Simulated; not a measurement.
# Run report: Si, single-point calculation

Si (P6₃/mmc, 4 atoms in the cell), computed with DFT PBE, scalar-relativistic, plane waves, PAW, no spin polarisation.

The structure was made by swapping elements on the sites of another compound; it need not be a known phase. It belongs to a series of runs on one base structure; here: Ge -> Si on all its sites, cell and atoms relaxed. Figures and captions count atoms from 1; the log counts them from 0 in places.

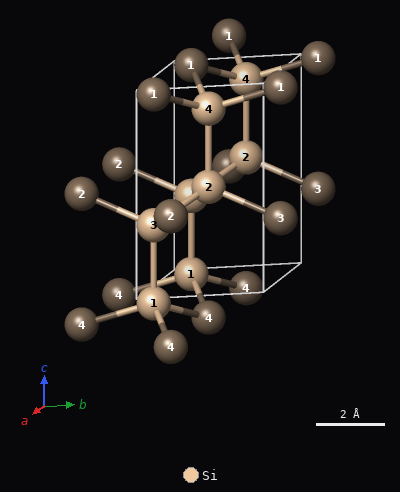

The input geometry (ball-and-stick view of the cell of the calculation, repeated 2 × 1 × 1, seen slightly off an axis; neighbours outside the cell are drawn fainter; atoms are numbered from 1 in the order of the input).

Input:
```yaml
crystal:
  lattice:
    - [3.8553653379, 0.0, 0.0]
    - [-1.9276826689, 3.3388443235, 0.0]
    - [0.0, 0.0, 6.3580938506]
  atoms:
    - { symbol: Si, position: [0.6666666667, 0.3333333333, 0.0627911807] }
    - { symbol: Si, position: [0.3333333333, 0.6666666667, 0.5627911807] }
    - { symbol: Si, position: [0.6666666667, 0.3333333333, 0.4372088193] }
    - { symbol: Si, position: [0.3333333333, 0.6666666667, 0.9372088193] }
basis:
  ecutwfc: 420
kpoints:
  mp_grid: { grid: [6, 6, 4] }
hamiltonian:
  xc: pbe
scf:
  occupations: { method: gaussian, width: 0.1 }
output:
  forces: true
  stress: true
  eigenvalues: true
```

Machine: 1 thread of Intel Xeon (Granite Rapids), 32 GiB of memory available, shared host.

Launch command:
```bash
dft run input.yaml --threads 1 --pin off --max-ram 2560MiB --backend cpu --events-out ev --progress --plain --runs-dir out
```

Log:
```
Engine: dft, x86_64-unknown-linux-gnu
Pseudopotentials: kind: paw
Pseudopotential: Si, paw, valence charge 4, recommended cutoff 420 eV (normal), Si.paw
Functional definition: PBE
  parameter kappa = 0.804
  parameter beta = 0.06672455060314922
  exchange = pbe_x(kappa = kappa, mu = beta*pi^2/3)
  correlation = pbe_c(beta = beta)
Crystal: 4 atoms, lattice volume = 81.844 Å³
Basis set: ecut = 420 eV, 1617 PW (Γ), exchange–correlation on 54×54×90 points (8 copies of the dense FFT grid, shifted against one another)
Bands: 12, of which v1, the nominal top of the filled ones, is band 8 counted from 1 (7 counted from 0)
Symmetry: 24 space group operations
Space group: P63/mmc (ITA 194), of the structure as read, at distance tolerance 4.3e-5 Å
k-points: 21 of 144
Non-local potential: Si, projectors of the file, l = 0: 2, l = 1: 2, l = 2: 2
PAW form: soft (Blöchl's): semilocal exchange-correlation on the pseudo side does not see the compensation charge
PAW one-centre angular grid: Si, 110 points (default); XC on 64 Gauss nodes
Initial density: superposition of atomic densities (neutral atoms: chi_scale 0, normalization atom), corrected by the library's trained network
Initial wavefunctions: pseudopotential atomic-orbital guess
Functional: x = pbe(κ = 0.804, μ = 0.2195149727645171), c = pbe(β = 0.06672455060314922)
SCF iter   1: F=—  HF=-2543.169924 eV  |F-HF|=—  |Δ(HF+E_count)|=         —  Δρ=1.18e-3  dr2=9.50e-4  ethr=1.77e-3  ⟨swp⟩=5.8  Hψ=1751  notcnv=0
preconditioner: auto → none  [insulator: Δε(μ)=0.447 eV  Ē_g=7.819 eV  σ=0.100 eV  W_gap=1.00  n_scr=10 (ndim 8)  ℏωp=16.4 eV  f_vac=0.000  D(μ)=0.00/eV (n_scr^D=0)  ε∞_Penn≈5.4]
SCF iter   2: F=—  HF=-2543.170742 eV  |F-HF|=—  |Δ(HF+E_count)|=   8.19e-4  Δρ=5.16e-4  dr2=1.38e-4  ethr=5.94e-6  ⟨swp⟩=2.2  Hψ=570  notcnv=0
SCF iter   3: F=—  HF=-2543.170961 eV  |F-HF|=—  |Δ(HF+E_count)|=   2.18e-4  Δρ=1.03e-4  dr2=5.34e-6  ethr=8.65e-7  ⟨swp⟩=2.2  Hψ=407  notcnv=0
SCF iter   4: F=—  HF=-2543.170979 eV  |F-HF|=—  |Δ(HF+E_count)|=   1.85e-5  Δρ=9.43e-6  dr2=8.02e-8  ethr=3.34e-8  ⟨swp⟩=2.1  Hψ=414  notcnv=0
iter 5 did not close the SCF: its close was put off for the readings that it lacked (scf_convergence_deferred on its scf_iter line)
SCF iter   5: F=-2543.170980 eV  HF=-2543.170980 eV  |F-HF|=1.09e-8  |Δ(HF+E_count)|=   3.12e-7  Δρ=2.01e-6  dr2=3.49e-9  ethr=5.01e-10  ⟨swp⟩=2.1  Hψ=421  notcnv=0
SCF iter   6: F=-2543.170980 eV  HF=-2543.170980 eV  |F-HF|=6.46e-11  |Δ(HF+E_count)|=   1.30e-8  Δρ=1.79e-7  dr2=2.19e-11  ethr=2.18e-11  ⟨swp⟩=2.1  Hψ=857  notcnv=0
SCF 1 converged in 6 iterations: F = -2543.170980 eV  dr2 = 2.19e-11
  greatest PAW one-centre occupation: 0.631 electrons in one spin orbital (limit 2), on the Si atom at site 3 (counted from 0), in its partial waves of l = 0
```

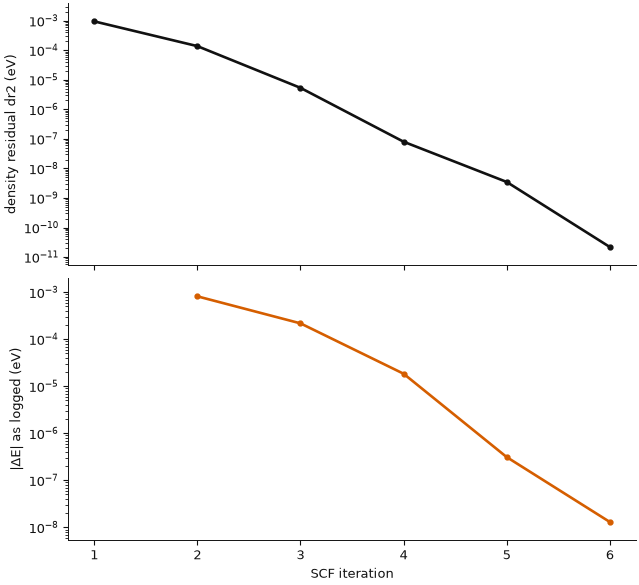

Convergence of the self-consistent field: density residual dr2 and size of the energy change against the SCF iteration. The residual falls at every step.

```
SCF converged after 6 iterations
Free energy (F): -2543.170980 eV
Harris-Foulkes:  -2543.170980 eV  (|F-HF|=6.46e-11)
Internal energy: -2543.170966 eV  (E = F + TS)
E sigma→0 (E₀):  -2543.170973 eV
Entropy (-TS):   -0.000014 eV (-0.003 meV/atom)
Fermi energy:    6.464707 eV
--- Per-component energies (eV) ---
  E_band       = 16.115878
  E_kinetic    = 160.394297
  E_local      = -113.527180  (includes V_loc(G=0)·N_el)
  E_nonlocal   = 103.414087
  E_hartree    = 31.009385
  E_xc         = -220.239333
  E_vxc        = -186.311998  (∫ρ·V_xc dr)
  E_paw        = -2051.083293  (= ΣΔE_a)
  E_vpaw       = -9.872098  (= ΣTr[D̂ρ^β])
  E_aug_tail   = 0.000025  (compensation charges beyond the density's cutoff)
  E_ewald      = -453.138954
  E_smearing   = -0.000014  (= −TS)
  E_closure    = 0.000000  (closes the sum)
  Σ components = -2543.170980   (vs F -2543.170980, Δ=0.00e0)
--- Forces (eV/Å), atoms counted from 1 ---
  atom   1  Si     0.00000000    -0.00000000    -0.00707336
  atom   2  Si     0.00000000     0.00000000    -0.00707336
  atom   3  Si     0.00000000    -0.00000000     0.00707336
  atom   4  Si     0.00000000     0.00000000     0.00707336
  max |Σ_I F_I| component: 3.70e-17 eV/Å
--- Stress (GPa, compression-positive) ---
       -0.061755       0.000000       0.000000
        0.000000      -0.061755      -0.000000
        0.000000      -0.000000       0.048165
  P = ⅓ Tr σ = -0.0251 GPa (-0.251 kbar)
--- Band table (eV; the first three rows and the last of 21) ---
  k-point 0: bands = ["-5.8208", "-3.5683", "-0.8684", "4.7461", "4.7461", "5.9301", "6.2464", "6.2464", "7.2101", "8.2533", "8.2533", "8.5962"]
  k-point 1: bands = ["-5.6216", "-4.1762", "0.1141", "4.3481", "4.9000", "4.9000", "5.9116", "5.9116", "7.4130", "8.5640", "8.5640", "8.7532"]
  k-point 2: bands = ["-5.0415", "-5.0415", "2.0767", "2.0767", "5.3317", "5.3317", "5.3317", "5.3317", "7.9902", "7.9902", "9.2247", "9.2247"]
  k-point 20: bands = ["-2.4418", "-2.4418", "-1.1043", "-1.1043", "1.8617", "1.8617", "4.3026", "4.3026", "7.8209", "7.8209", "9.9002", "9.9002"]
```

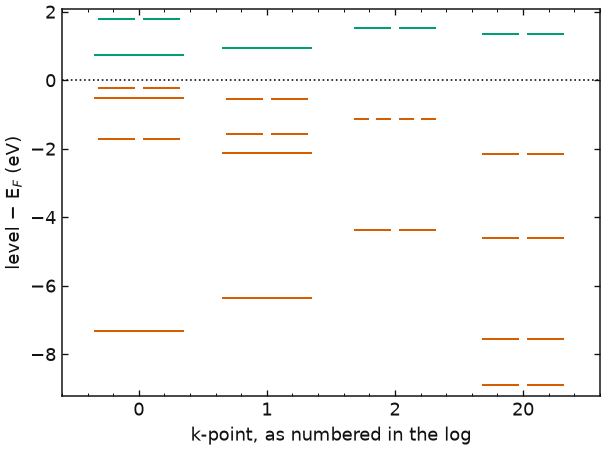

Kohn–Sham levels near the Fermi level (dotted) at the few k-points that the log prints; levels within 0.02 eV of each other stand side by side. Among these points the highest filled and lowest empty levels are 0.96 eV apart; the gap on the full mesh, 0.44 eV, has an edge at a point that isn't printed.

Summary:

| quantity | value |
| --- | --- |
| outcome | converged |
| space group (tolerance 0.01 Å) | P6₃/mmc (194) |
| electrons treated | 16 |
| free energy | −2543.1710 eV |
| Fermi energy | 6.465 eV |
| gap on the k-point mesh | 0.44 eV |
| pressure | −0.03 GPa |
| largest force (length of the vector) | 0.007 eV/Å |
| wall time | 0.69 s |
| peak memory | 0.34 GiB |
